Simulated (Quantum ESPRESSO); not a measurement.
# Vibrational modes of NaBi

NaBi, tetragonal, space group P4/mmm (No. 123). The arrows show how the atoms move in two of the vibrations at the zone centre; half a period later all arrows turn round. Modes computed with LDA in Quantum ESPRESSO by linear response (a plane-wave cutoff of 1197 eV and 12 × 12 × 8 k-points), at the computed lattice constants.

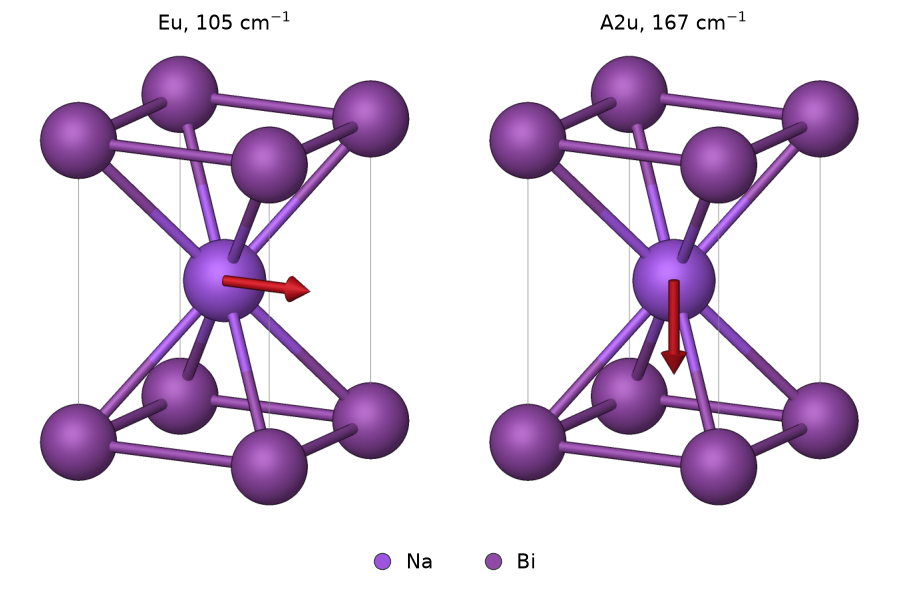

The Eu mode at 105 cm⁻¹ is twofold, so the motion can also point elsewhere; in it the Na and Bi atoms move against each other, Na 9.4 times as far as Bi, the inverse of their mass ratio. The A2u mode at 167 cm⁻¹: the Na and Bi atoms move against each other, Na 9.2 times as far as Bi, the inverse of their mass ratio.

Wall times in the study that this comes from, which may hold more runs than are used here (LDA, NaBi, 2 atoms, k-mesh 12×12×8, cutoff 88 Ry), all on 4 MPI ranks of Intel Xeon at 2.70GHz, shared host:

| program | run | wall time |
| --- | --- | --- |
| Quantum ESPRESSO's pw.x | SCF | 31 s |
| Quantum ESPRESSO's ph.x | phonons by linear response | 9.9 min |

Each time is that of one step. Some steps read the files of earlier runs, which need not all be listed here.

[This study's Quantum ESPRESSO runs used version 7.5.]
